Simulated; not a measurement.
# How ZnSe expands on heating

Stilleite (ZnSe), cubic, space group F4̄3m (No. 216), with a = 5.567 Å. Computed with LDA phonons from the program in the quasi-harmonic approximation.

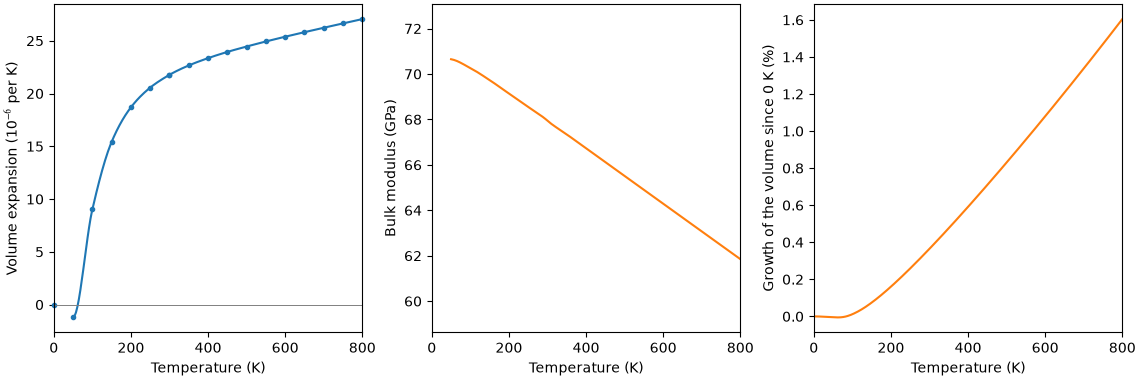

At 300 K the volume grows by 21.8 × 10⁻⁶ per kelvin, which is 7.3 × 10⁻⁶ for a length. Below about 60 K the coefficient is negative: there the crystal contracts as it warms. The bulk modulus falls from 71 GPa near 0 K to 62 GPa at 800 K. From 0 to 800 K the volume grows by 1.60 % in all. The quasi-harmonic approximation behind this lets the phonons depend on the volume and on nothing else, which fails near melting.

Cost of the run (DFPT phonons and thermal expansion, LDA, ZnSe, 2 atoms, k-mesh 8×8×8, cutoff 487.2 eV, q-mesh 4×4×4): 5.4 min of wall time on 8 threads of Arm Neoverse V2, shared host.
